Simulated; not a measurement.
# Y2Al3N5: from a guess to a relaxed structure, part 2 of 3

The task: take a trial cell of Y2Al3N5 to zero force and stress.

DFT PBE, scalar-relativistic, plane waves, PAW. Earlier steps stand in the parts before.

### Step 4. A loose first relaxation

The input, input.yaml:

```yaml
crystal:
  lattice:
    - [-1.72738218, 1.72738218, 12.21443651]
    - [1.72738218, -1.72738218, 12.21443651]
    - [1.72738218, 1.72738218, -12.21443651]
  atoms:
    - { symbol: "Y", position: [0.9, 0.9, 0.0] }
    - { symbol: "Y", position: [0.1, 0.1, 0.0] }
    - { symbol: Al, position: [0.5, 0.5, 0.0] }
    - { symbol: Al, position: [0.7, 0.7, 0.0] }
    - { symbol: Al, position: [0.3, 0.3, 0.0] }
    - { symbol: "N", position: [0.0, 0.0, 0.0] }
    - { symbol: "N", position: [0.6, 0.6, 0.0] }
    - { symbol: "N", position: [0.2, 0.2, 0.0] }
    - { symbol: "N", position: [0.8, 0.8, 0.0] }
    - { symbol: "N", position: [0.4, 0.4, 0.0] }
basis:
  ecutwfc: 420
kpoints:
  mp_grid: { grid: [8, 8, 8] }
hamiltonian:
  xc: pbe
scf:
  occupations: { method: gaussian, width: 0.1 }
  lower_state_search: "off"
output:
  forces: true
  stress: true
  eigenvalues: true
relax:
  adjacent_minimum: "off"
  f_tol: 0.04
  max_steps: 70
  cell: { stress_tol: 0.4 }
```

Run with:

```
$ dft run input.yaml --threads 1 --pin off --max-ram 2560MiB --backend cpu --events-out ev --progress --plain --runs-dir out
```

Log:

```text
Warning: RAYON_NUM_THREADS=1 ignored (pool sized by the plan → 1); use --threads N
basis.fft_grid_basis auto: the FFT boxes are laid along the combinations [[1, 0, 1], [0, 1, 1], [0, 0, 1]] of the cell's own vectors, 3.455, 3.455 and 12.456 Å long. The dense box has 24×24×90 points. Along the cell's own vectors, as sized, it would have 90×90×90, 14.06 times as many. Of the 16 symmetry operations that the crystal satisfies within crystal.symmetry.tolerance (time reversal apart; of a slab, those that keep its plane) the dense box along the cell's own vectors carries 16, and the one as laid loses 12 of those. basis.fft_grid_basis: typed keeps the cell's own vectors: state it where this run's energies or levels are differenced outside the engine with another run's, or held beside a run that keeps those vectors.
Engine: dft, x86_64-unknown-linux-gnu
Pseudopotentials: kind: paw
Pseudopotential: Y, paw, valence charge 11, recommended cutoff 420 eV (normal), Y.paw
Pseudopotential: Al, paw, valence charge 3, recommended cutoff 420 eV (normal), Al.paw
Pseudopotential: N, paw, valence charge 5, recommended cutoff 420 eV (normal), N.paw
Functional definition: PBE
  parameter kappa = 0.804
  parameter beta = 0.06672455060314922
  exchange = pbe_x(kappa = kappa, mu = beta*pi^2/3)
  correlation = pbe_c(beta = beta)
Crystal: 10 atoms, lattice volume = 145.784 Å³
Basis set: ecut = 420 eV, 2817 PW (Γ), FFT grids on a1+a3, a2+a3, a3, exchange–correlation on 48×48×180 points (8 copies of the dense FFT grid, shifted against one another)
Bands: 38, of which v1, the nominal top of the filled ones, is band 28 counted from 1 (27 counted from 0)
Symmetry: 16 space group operations
Space group: I4/mmm (ITA 139), of the structure as read, at distance tolerance 5.3e-5 Å
k-points: 59 of 512
Non-local potential: Y, projectors of the file, l = 0: 3, l = 1: 2, l = 2: 2, l = 3: 1
Non-local potential: Al, projectors of the file, l = 0: 2, l = 1: 2, l = 2: 1
Non-local potential: N, projectors of the file, l = 0: 2, l = 1: 2, l = 2: 1
PAW form: soft (Blöchl's): semilocal exchange-correlation on the pseudo side does not see the compensation charge
PAW one-centre angular grid: Y, 590 points (default); XC on 64 Gauss nodes
PAW one-centre angular grid: Al, 110 points (default); XC on 64 Gauss nodes
PAW one-centre angular grid: N, 110 points (default); XC on 64 Gauss nodes
Initial density: superposition of atomic densities (neutral atoms: chi_scale 0, normalization atom), corrected by the library's trained network
Initial wavefunctions: pseudopotential atomic-orbital guess
Functional: x = pbe(κ = 0.804, μ = 0.2195149727645171), c = pbe(β = 0.06672455060314922)
SCF iter   1: F=—  HF=-11236.215055 eV  |F-HF|=—  |Δ(HF+E_count)|=         —  Δρ=2.93e-3  dr2=4.23e-2  ethr=1.77e-3  ⟨swp⟩=6.0  Hψ=9606  notcnv=0  defer=6
preconditioner: auto → Resta (q_TF=auto, 2.326 Å⁻¹)  ε∞=4.1  [insulator: Δε(μ)=0.127 eV  Ē_g=12.658 eV  σ=0.100 eV  W_gap=0.63  n_scr=32 (ndim 8)  ℏωp=22.2 eV  f_vac=0.000  D(μ)=0.17/eV (n_scr^D=0)  ε∞_Penn≈4.1]
SCF iter   2: F=—  HF=-11236.208754 eV  |F-HF|=—  |Δ(HF+E_count)|=   6.30e-3  Δρ=1.34e-3  dr2=1.07e-2  ethr=7.56e-5  ⟨swp⟩=1.0  Hψ=2714  notcnv=0  defer=8
preconditioner: auto → Kerker (q_TF=auto, 2.326 Å⁻¹)  [metal: Δε(μ)=0.081 eV  Ē_g=12.654 eV  σ=0.100 eV  W_gap=0.41  n_scr=32 (ndim 8)  ℏωp=22.2 eV  f_vac=0.000  D(μ)=0.21/eV (n_scr^D=0)]
SCF iter   3: F=—  HF=-11236.206619 eV  |F-HF|=—  |Δ(HF+E_count)|=   2.13e-3  Δρ=5.82e-4  dr2=1.30e-3  ethr=1.91e-5  ⟨swp⟩=2.2  Hψ=2620  notcnv=0  defer=8
SCF iter   4: F=—  HF=-11236.206359 eV  |F-HF|=—  |Δ(HF+E_count)|=   2.60e-4  Δρ=1.61e-4  dr2=9.17e-5  ethr=2.32e-6  ⟨swp⟩=2.0  Hψ=2671  notcnv=0  defer=8
SCF iter   5: F=—  HF=-11236.206330 eV  |F-HF|=—  |Δ(HF+E_count)|=   2.88e-5  Δρ=3.61e-5  dr2=1.49e-5  ethr=1.64e-7  ⟨swp⟩=2.4  Hψ=3297  notcnv=0  defer=8
SCF iter   6: F=—  HF=-11236.206328 eV  |F-HF|=—  |Δ(HF+E_count)|=   1.42e-6  Δρ=1.50e-5  dr2=2.66e-6  ethr=2.66e-8  ⟨swp⟩=1.7  Hψ=2076  notcnv=0  defer=8
SCF iter   7: F=—  HF=-11236.206328 eV  |F-HF|=—  |Δ(HF+E_count)|=   3.57e-7  Δρ=7.14e-6  dr2=5.29e-7  ethr=4.75e-9  ⟨swp⟩=1.7  Hψ=2409  notcnv=0  defer=8
SCF iter   8: F=-11236.206328 eV  HF=-11236.206328 eV  |F-HF|=8.95e-9  |Δ(HF+E_count)|=   6.76e-8  Δρ=2.12e-6  dr2=1.49e-8  ethr=1.79e-10  ⟨swp⟩=9.9  Hψ=9317  notcnv=0
SCF 1 converged in 8 iterations: F = -11236.206328 eV  dr2 = 1.49e-8
relax step   1: F+E_penalty+E_count = -11236.20632793 eV  Δ(F+E_penalty+E_count) = +0.000e0 eV  max|allowed force component| = 1.338e0 eV/Å  Δτ_max = 0.0000 Å  P = -25.363 GPa  Ω = 145.784 Å³  (8 SCF iters, dr2 threshold 1.00e-7 eV, accepted)
Crystal: 10 atoms, lattice volume = 126.940 Å³
Basis set: ecut = 420 eV, 2499 PW (Γ), FFT grids on a1+a3, a2+a3, a3, exchange–correlation on 48×48×180 points (8 copies of the dense FFT grid, shifted against one another)
Initial density: handed on by an earlier stage of this run
Initial wavefunctions: those handed on with the density
iter 1 solved again at ethr=1.52e-3 eV; its pass at ethr=3.10e-3 eV (dr2=8.48e-1 eV) is discarded
SCF iter   1: F=—  HF=-11239.161819 eV  |F-HF|=—  |Δ(HF+E_count)|=         —  Δρ=1.90e-2  dr2=8.46e-1  ethr=1.52e-3  ⟨swp⟩=1.2  Hψ=12040  notcnv=0
preconditioner: auto → Resta (q_TF=auto, 2.380 Å⁻¹)  ε∞=4.1  [insulator: Δε(μ)=0.874 eV  Ē_g=13.474 eV  σ=0.100 eV  W_gap=1.00  n_scr=32 (ndim 8)  ℏωp=23.8 eV  f_vac=0.000  D(μ)=0.00/eV (n_scr^D=0)  ε∞_Penn≈4.1]
SCF iter   2: F=—  HF=-11238.990033 eV  |F-HF|=—  |Δ(HF+E_count)|=   1.72e-1  Δρ=7.19e-3  dr2=1.85e-1  ethr=1.51e-3  ⟨swp⟩=2.9  Hψ=3709  notcnv=0
SCF iter   3: F=—  HF=-11238.941860 eV  |F-HF|=—  |Δ(HF+E_count)|=   4.82e-2  Δρ=1.92e-3  dr2=9.62e-3  ethr=3.31e-4  ⟨swp⟩=2.4  Hψ=3741  notcnv=0  defer=175
SCF iter   4: F=—  HF=-11238.939061 eV  |F-HF|=—  |Δ(HF+E_count)|=   2.80e-3  Δρ=3.55e-4  dr2=1.56e-4  ethr=1.72e-5  ⟨swp⟩=2.0  Hψ=2862  notcnv=0  defer=175
SCF iter   5: F=—  HF=-11238.938937 eV  |F-HF|=—  |Δ(HF+E_count)|=   1.23e-4  Δρ=6.92e-5  dr2=5.72e-6  ethr=2.78e-7  ⟨swp⟩=2.1  Hψ=3520  notcnv=0  defer=192
SCF iter   6: F=-11238.938938 eV  HF=-11238.938939 eV  |F-HF|=2.82e-7  |Δ(HF+E_count)|=   1.09e-6  Δρ=1.99e-5  dr2=5.21e-7  ethr=1.79e-9  ⟨swp⟩=11.9  Hψ=10642  notcnv=0
SCF 2 converged in 6 iterations: F = -11238.938938 eV  dr2 = 5.21e-7
relax step   2: F+E_penalty+E_count = -11238.93893828 eV  Δ(F+E_penalty+E_count) = -2.733e0 eV  max|allowed force component| = 1.409e0 eV/Å  Δτ_max = 0.0723 Å  P = -14.084 GPa  Ω = 126.940 Å³  energy of the carried Pulay correction = +3.968e-2 eV  (6 SCF iters, dr2 threshold 1.00e-6 eV, accepted)
Crystal: 10 atoms, lattice volume = 113.889 Å³
Basis set: ecut = 420 eV, 2241 PW (Γ), FFT grids on a1+a3, a2+a3, a3, exchange–correlation on 48×48×180 points (8 copies of the dense FFT grid, shifted against one another)
iter 1 solved again at ethr=1.15e-3 eV; its pass at ethr=3.10e-3 eV (dr2=6.43e-1 eV) is discarded
SCF iter   1: F=—  HF=-11240.145985 eV  |F-HF|=—  |Δ(HF+E_count)|=         —  Δρ=2.28e-2  dr2=6.46e-1  ethr=1.15e-3  ⟨swp⟩=1.2  Hψ=11991  notcnv=0
preconditioner: auto → Resta (q_TF=auto, 2.424 Å⁻¹)  ε∞=4.2  [insulator: Δε(μ)=1.106 eV  Ē_g=14.093 eV  σ=0.100 eV  W_gap=1.00  n_scr=32 (ndim 8)  ℏωp=25.1 eV  f_vac=0.000  D(μ)=0.00/eV (n_scr^D=0)  ε∞_Penn≈4.2]
SCF iter   2: F=—  HF=-11239.991914 eV  |F-HF|=—  |Δ(HF+E_count)|=   1.54e-1  Δρ=9.04e-3  dr2=1.12e-1  ethr=1.15e-3  ⟨swp⟩=2.3  Hψ=3691  notcnv=0
SCF iter   3: F=—  HF=-11239.959429 eV  |F-HF|=—  |Δ(HF+E_count)|=   3.25e-2  Δρ=2.16e-3  dr2=7.22e-3  ethr=2.00e-4  ⟨swp⟩=2.1  Hψ=3162  notcnv=0
SCF iter   4: F=—  HF=-11239.957555 eV  |F-HF|=—  |Δ(HF+E_count)|=   1.87e-3  Δρ=3.02e-4  dr2=1.21e-4  ethr=1.29e-5  ⟨swp⟩=2.8  Hψ=3951  notcnv=0
SCF iter   5: F=—  HF=-11239.957481 eV  |F-HF|=—  |Δ(HF+E_count)|=   7.33e-5  Δρ=6.10e-5  dr2=4.52e-6  ethr=2.17e-7  ⟨swp⟩=2.4  Hψ=3258  notcnv=0
SCF iter   6: F=-11239.957481 eV  HF=-11239.957481 eV  |F-HF|=7.92e-9  |Δ(HF+E_count)|=   1.28e-8  Δρ=1.30e-5  dr2=1.62e-7  ethr=1.79e-9  ⟨swp⟩=9.9  Hψ=10687  notcnv=0
SCF 3 converged in 6 iterations: F = -11239.957481 eV  dr2 = 1.62e-7
relax step   3: F+E_penalty+E_count = -11239.95748133 eV  Δ(F+E_penalty+E_count) = -1.019e0 eV  max|allowed force component| = 4.543e-1 eV/Å  Δτ_max = 0.1421 Å  P = +3.480 GPa  Ω = 113.889 Å³  energy of the carried Pulay correction = +7.055e-2 eV  (6 SCF iters, dr2 threshold 1.00e-6 eV, accepted)
[... 12 lines left out ...]
relax step   4: F+E_penalty+E_count = -11239.99687241 eV  Δ(F+E_penalty+E_count) = -3.939e-2 eV  max|allowed force component| = 2.991e-1 eV/Å  Δτ_max = 0.0398 Å  P = -0.806 GPa  Ω = 116.049 Å³  energy of the carried Pulay correction = +6.523e-2 eV  (6 SCF iters, dr2 threshold 1.00e-6 eV, accepted)
[... 11 lines left out ...]
relax step   5: F+E_penalty+E_count = -11240.01442816 eV  Δ(F+E_penalty+E_count) = -1.756e-2 eV  max|allowed force component| = 2.459e-1 eV/Å  Δτ_max = 0.0418 Å  P = -0.154 GPa  Ω = 115.746 Å³  energy of the carried Pulay correction = +6.597e-2 eV  (6 SCF iters, dr2 threshold 1.00e-6 eV, accepted)
[... 11 lines left out ...]
relax step   6: F+E_penalty+E_count = -11240.01938710 eV  Δ(F+E_penalty+E_count) = -4.959e-3 eV  max|allowed force component| = 7.041e-2 eV/Å  Δτ_max = 0.0151 Å  P = +0.181 GPa  Ω = 115.716 Å³  energy of the carried Pulay correction = +6.604e-2 eV  (6 SCF iters, dr2 threshold 1.00e-6 eV, accepted)
[... 12 lines left out ...]
relax step   7: F+E_penalty+E_count = -11240.01942546 eV  Δ(F+E_penalty+E_count) = -3.835e-5 eV  max|allowed force component| = 3.005e-3 eV/Å  Δτ_max = 0.0041 Å  P = -0.016 GPa  Ω = 115.826 Å³  energy of the carried Pulay correction = +6.577e-2 eV  (6 SCF iters, dr2 threshold 3.10e-7 eV, accepted)
[... 13 lines left out ...]
relax step   8: F+E_penalty+E_count = -11239.99746398 eV  Δ(F+E_penalty+E_count) = +2.196e-2 eV  max|allowed force component| = 3.011e-3 eV/Å  Δτ_max = 0.0000 Å  P = -0.389 GPa  Ω = 115.826 Å³  stress off target by 4.19e-1 GPa  SCF on the basis re-selected at this cell (its energy is not comparable with the rows above)  (6 SCF iters)
[... 13 lines left out ...]
relax step   9: F+E_penalty+E_count = -11239.99837680 eV  Δ(F+E_penalty+E_count) = -9.128e-4 eV  max|allowed force component| = 9.716e-4 eV/Å  Δτ_max = 0.0009 Å  P = -0.003 GPa  Ω = 115.578 Å³  energy of the carried Pulay correction = +6.046e-4 eV  (6 SCF iters, dr2 threshold 4.38e-7 eV, accepted)
iter 1 solved again at ethr=4.55e-8 eV; its pass at ethr=3.10e-3 eV (dr2=2.55e-5 eV) is discarded
SCF iter   1: F=—  HF=-11239.997346 eV  |F-HF|=—  |Δ(HF+E_count)|=         —  Δρ=1.45e-5  dr2=7.91e-8  ethr=4.55e-8  ⟨swp⟩=3.3  Hψ=16188  notcnv=0
preconditioner: auto → Resta (q_TF=auto, 2.418 Å⁻¹)  ε∞=4.2  [insulator: Δε(μ)=0.989 eV  Ē_g=13.905 eV  σ=0.100 eV  W_gap=1.00  n_scr=32 (ndim 8)  ℏωp=24.9 eV  f_vac=0.000  D(μ)=0.00/eV (n_scr^D=0)  ε∞_Penn≈4.2]
SCF iter   2: F=—  HF=-11239.997773 eV  |F-HF|=—  |Δ(HF+E_count)|=   4.28e-4  Δρ=6.64e-6  dr2=1.64e-8  ethr=1.41e-10  ⟨swp⟩=3.0  Hψ=5233  notcnv=0
iter 3 did not close the SCF: its close was put off for the readings that it lacked (scf_convergence_deferred on its scf_iter line)
SCF iter   3: F=-11239.997773 eV  HF=-11239.997773 eV  |F-HF|=6.64e-9  |Δ(HF+E_count)|=   1.24e-8  Δρ=4.10e-6  dr2=5.67e-9  ethr=2.93e-11  ⟨swp⟩=1.0  Hψ=2242  notcnv=0
iter 4 did not close the SCF: its close was put off for the readings that it lacked (scf_convergence_deferred on its scf_iter line)
SCF iter   4: F=-11239.997773 eV  HF=-11239.997773 eV  |F-HF|=5.46e-12  |Δ(HF+E_count)|=   8.47e-9  Δρ=2.30e-7  dr2=2.39e-11  ethr=1.01e-11  ⟨swp⟩=2.2  Hψ=3305  notcnv=0
iter 5 did not close the SCF: its close was put off for the readings that it lacked (scf_convergence_deferred on its scf_iter line)
SCF iter   5: F=-11239.997773 eV  HF=-11239.997773 eV  |F-HF|=3.64e-12  |Δ(HF+E_count)|=  7.28e-12  Δρ=5.03e-8  dr2=1.64e-12  ethr=1.00e-12  ⟨swp⟩=1.0  Hψ=2242  notcnv=0
iter 6 did not close the SCF: its close was put off for the readings that it lacked (scf_convergence_deferred on its scf_iter line)
SCF iter   6: F=-11239.997773 eV  HF=-11239.997773 eV  |F-HF|=3.64e-12  |Δ(HF+E_count)|=    0.00e0  Δρ=1.21e-8  dr2=1.52e-13  ethr=1.00e-12  ⟨swp⟩=1.0  Hψ=2242  notcnv=0
SCF iter   7: F=-11239.997773 eV  HF=-11239.997773 eV  |F-HF|=3.64e-12  |Δ(HF+E_count)|=  1.82e-12  Δρ=5.44e-9  dr2=2.04e-14  ethr=1.00e-12  ⟨swp⟩=2.9  Hψ=5370  notcnv=0
the search or the solves at the SCF's close seem to have found levels that the self-consistency loop had missed (the run counts 2). By its estimate they hold under 1e-12 electrons; where the run keeps them, the occupations were computed again with them
SCF 10 converged in 7 iterations: F = -11239.997773 eV  dr2 = 2.04e-14
relax step  10: F+E_penalty+E_count = -11239.99777326 eV  Δ(F+E_penalty+E_count) = +6.035e-4 eV  max|allowed force component| = 1.004e-3 eV/Å  Δτ_max = 0.0000 Å  P = -0.009 GPa  Ω = 115.578 Å³  stress off target by 1.02e-2 GPa  SCF on the basis re-selected at this cell (its energy is not comparable with the rows above)  (7 SCF iters)
basis re-selected at this cell: Δ(F+E_penalty+E_count) = +6.035e-4 eV, ΔP = -0.006 GPa vs the last step (what re-selecting the basis moved, of the pressure what is left beyond the Pulay correction that the steps carried, after the strain that the cell walked since its last selection, with what the two solves' SCF thresholds leave and, on support functions, any second-order correction that the steps lacked; it is no measure of the basis error at this ecutwfc). This SCF's stress stands 1.02e-2 GPa from its target on what of the cell is left free (relax.cell.stress_tol is 4.00e-1 GPa) and its largest allowed force component is 1.00e-3 eV/Å (relax.f_tol is 4.00e-2 eV/Å): within both
SCF converged after 7 iterations
Free energy (F): -11239.997773 eV
Harris-Foulkes:  -11239.997773 eV  (|F-HF|=3.64e-12)
Internal energy: -11239.997773 eV  (E = F + TS)
E sigma→0 (E₀):  -11239.997773 eV
Fermi energy:    11.325532 eV
--- Per-component energies (eV) ---
  E_band       = -13.289984
  E_kinetic    = 1349.848048
  E_local      = -2113.889528  (includes V_loc(G=0)·N_el)
  E_nonlocal   = 351.857557
  E_hartree    = 745.061616
  E_xc         = -776.273700
  E_vxc        = -880.647236  (∫ρ·V_xc dr)
  E_paw        = -7686.632513  (= ΣΔE_a)
  E_vpaw       = -210.582535  (= ΣTr[D̂ρ^β])
  E_aug_tail   = 0.000480  (compensation charges beyond the density's cutoff)
  E_ewald      = -3109.969733
  E_smearing   = -0.000000  (= −TS)
  E_closure    = 0.000000  (closes the sum)
  Σ components = -11239.997773   (vs F -11239.997773, Δ=0.00e0)
--- Forces (eV/Å), atoms counted from 1 ---
  atom   1  Y      0.00000000    -0.00000000     0.00043225
  atom   2  Y      0.00000000     0.00000000    -0.00043225
  atom   3  Al    -0.00000000     0.00000000     0.00000000
  atom   4  Al     0.00000000     0.00000000    -0.00002349
  atom   5  Al     0.00000000    -0.00000000     0.00002349
  atom   6  N      0.00000000     0.00000000    -0.00000000
  atom   7  N      0.00000000    -0.00000000    -0.00049610
  atom   8  N     -0.00000000     0.00000000     0.00100360
  atom   9  N      0.00000000     0.00000000    -0.00100360
  atom  10  N      0.00000000     0.00000000     0.00049610
  max |Σ_I F_I| component: 3.25e-19 eV/Å
--- Stress (GPa, compression-positive) ---
       -0.010249       0.000000       0.000000
        0.000000      -0.010249      -0.000000
        0.000000       0.000000      -0.007115
  P = ⅓ Tr σ = -0.0092 GPa (-0.092 kbar)
--- Band table (eV; the first three rows and the last of 59) ---
  k-point 0: bands = ["-29.2709", "-29.2697", "-9.8848", "-9.7314", "-9.1379", "-9.1379", "-9.1352", "-9.1352", "-4.3443", "-3.0158", "-2.7517", "-2.1362", "-1.7708", "6.3085", "6.4300", "7.4702", "7.5197", "8.2312", "8.2312", "8.9070", "8.9070", "9.9356", "9.9356", "10.2728", "10.5729", "10.5729", "10.8307", "10.8307", "11.8484", "11.9260", "11.9730", "14.5807", "14.6076", "16.2257", "16.2257", "16.5746", "17.3265", "17.3265"]
  k-point 1: bands = ["-29.2442", "-29.2430", "-9.8337", "-9.6900", "-9.3894", "-9.3836", "-9.2585", "-9.2554", "-4.0514", "-2.6995", "-2.3139", "-1.8172", "-1.6742", "5.8397", "5.9464", "7.0339", "7.3144", "7.5427", "8.2467", "8.5609", "8.8547", "9.0746", "9.2768", "9.3584", "9.9173", "10.0295", "10.1778", "10.4704", "13.3688", "13.3946", "13.4574", "14.8707", "15.1222", "15.4325", "16.5734", "16.9045", "17.7102", "17.7164"]
  k-point 2: bands = ["-29.1806", "-29.1795", "-9.7700", "-9.7620", "-9.7170", "-9.5946", "-9.5402", "-9.5363", "-3.3181", "-2.1075", "-1.9039", "-1.5203", "-1.4867", "5.2001", "5.4069", "6.3531", "6.6014", "7.1383", "7.3424", "7.5428", "8.0264", "8.2626", "8.5000", "9.3222", "9.4615", "9.7596", "10.2280", "10.2424", "14.1112", "14.4640", "15.6850", "15.7632", "16.0952", "16.1236", "16.2246", "16.5800", "16.7432", "17.7812"]
  k-point 58: bands = ["-29.2709", "-29.2697", "-9.8713", "-9.7466", "-9.1379", "-9.1379", "-9.1352", "-9.1352", "-4.2426", "-3.3640", "-2.5108", "-2.1402", "-1.7452", "6.3100", "6.4978", "6.7275", "8.2199", "8.2199", "8.6192", "8.9285", "8.9285", "9.5762", "9.9363", "9.9363", "10.6821", "10.6821", "10.6953", "10.6953", "11.8202", "12.0065", "12.5654", "13.6403", "15.2164", "16.3620", "16.4647", "16.4647", "17.0696", "17.0696"]
--- Relaxed structure (8 steps of the walk, 8 accepted, 2 SCFs on fresh bases) ---
  F+E_penalty+E_count = -11239.99777326 eV   max|allowed force component| = 1.004e-3 eV/Å   (the final SCF, on the basis selected at the relaxed cell)
  cell:  # Å, volume = 115.5778 Å³
    - [-1.6241636449767798, 1.6241636449767798, 10.953547818020915]
    - [1.6241636449767798, -1.6241636449767798, 10.953547818020915]
    - [1.6241636449767798, 1.6241636449767798, -10.953547818020915]
  atoms:
    - { symbol: Y, position: [0.8951966495806233, 0.8951966495806233, 7.787418294058398e-34] }
    - { symbol: Y, position: [0.10480335041937694, 0.10480335041937694, 3.3218160323933827e-34] }
    - { symbol: Al, position: [0.5, 0.5, 5.809398699149726e-34] }
    - { symbol: Al, position: [0.704597636851236, 0.704597636851236, 5.818302029637405e-34] }
    - { symbol: Al, position: [0.29540236314876395, 0.29540236314876395, 1.3868345924346448e-35] }
    - { symbol: N, position: [2.245729055239345e-19, 2.245729055239348e-19, 1.8278941987561379e-34] }
    - { symbol: N, position: [0.603764734225011, 0.603764734225011, 7.46415349179358e-34] }
    - { symbol: N, position: [0.20871992230881203, 0.20871992230881203, -1.485286372821925e-34] }
    - { symbol: N, position: [0.7912800776911881, 0.7912800776911881, 2.8082965758402035e-34] }
    - { symbol: N, position: [0.39623526577498897, 0.39623526577498897, 5.596228323442449e-34] }
```

It took 5.9 min on 1 thread of Intel Xeon at 2.50GHz (Skylake/Cascade Lake), shared host; peak memory 0.58 GiB.

Step by step:

| step | energy from step 1 (eV/cell) | largest force component (eV/Å) | pressure (GPa) | volume (Å³) |
| --- | --- | --- | --- | --- |
| 1 | 0.0000 | 1.3384 | -25.36 | 145.78 |
| 2 | -2.7326 | 1.4089 | -14.08 | 126.94 |
| 3 | -3.7512 | 0.4543 | 3.48 | 113.89 |
| 4 | -3.7905 | 0.2991 | -0.81 | 116.05 |
| 5 | -3.8081 | 0.2459 | -0.15 | 115.75 |
| 6 | -3.8131 | 0.0704 | 0.18 | 115.72 |
| 7 | -3.8131 | 0.0030 | -0.02 | 115.83 |
| 8 | -3.7911 | 0.0030 | -0.39 | 115.83 |
| 9 | -3.7920 | 0.0010 | 0.00 | 115.58 |
| 10 | -3.7914 | 0.0010 | -0.01 | 115.58 |

Step 1 is the start. Steps 8, 10 each repeat the geometry before them on a plane-wave basis chosen anew, so the energy can jump there without any move.

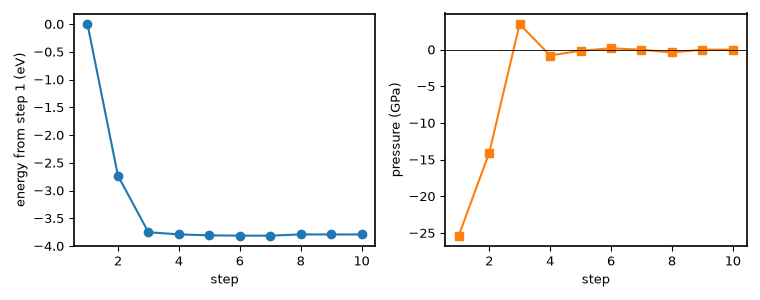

Energy and pressure along the relaxation.

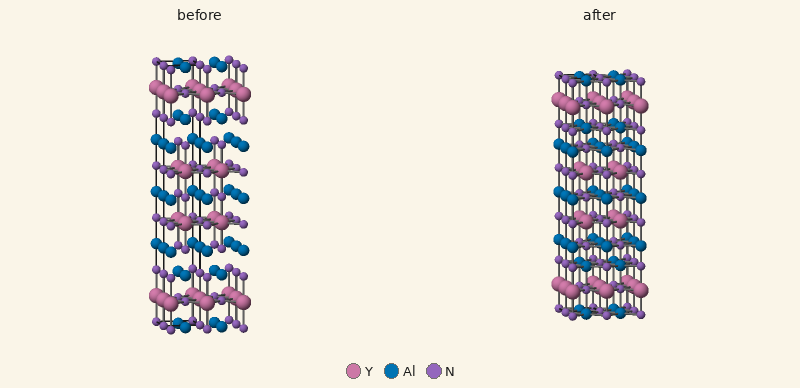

Before and after, at one scale.

Lengths and angles in the start's conventional setting:

|  | before | after | change |
| --- | --- | --- | --- |
| a (Å) | 3.455 | 3.248 | -6.0 % |
| b (Å) | 3.455 | 3.248 | -6.0 % |
| c (Å) | 24.429 | 21.907 | -10.3 % |
| volume (Å³/atom) | 14.58 | 11.56 | -20.7 % |
| shortest distance (Å) | 2.443 | 1.899 | -22.3 % |
| space group (0.01 Å) | I4/mmm | I4/mmm | same |

Forces and stress were held to the start's 16 operations: a distortion of lower symmetry was not tested.

(Part 2 of 3 ends here.)
